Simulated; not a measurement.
# Magnetic order in a calculation of GdN

GdN, cubic, space group Fm3̄m (No. 225). Collinear spins, PBEsol+U. Red arrows stand for moments up, blue ones for moments down; the arrows' direction in space is only a way to draw them. Other atoms are drawn small. Thin lines mark a cell that repeats in the calculation.

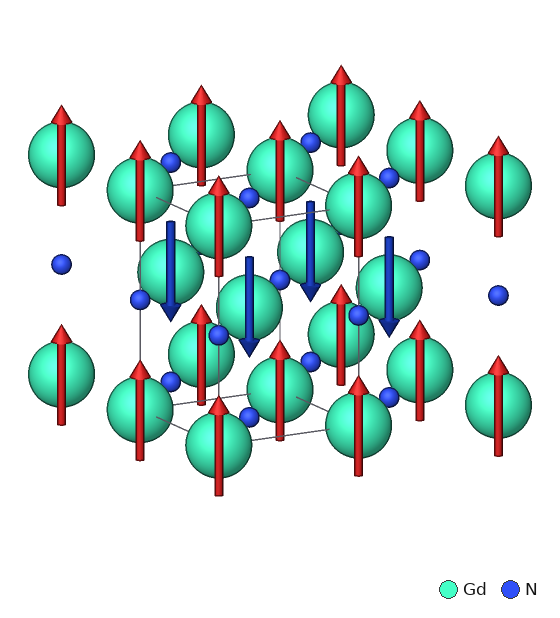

The Gd atoms carry 6.92 μB each, as the program attributes them to the atoms. Counted once each, as many moments point up as down, so the order is antiferromagnetic; the picture shows some atoms more than once. Seen from any one Gd atom, of the 12 Gd at 3.53 Å, 4 are parallel and 8 antiparallel; all six Gd at 5.00 Å are parallel; of the 24 Gd at 6.12 Å, 8 are parallel and 16 antiparallel. Whether this order is the lowest in energy takes runs of other orders to tell.

The run (SCF, PBEsol+U, spin-polarised, GdN, 4 atoms, k-mesh 10×5×10, cutoff 420 eV) took 7.3 s on 4 threads of Arm Neoverse N1, shared host.
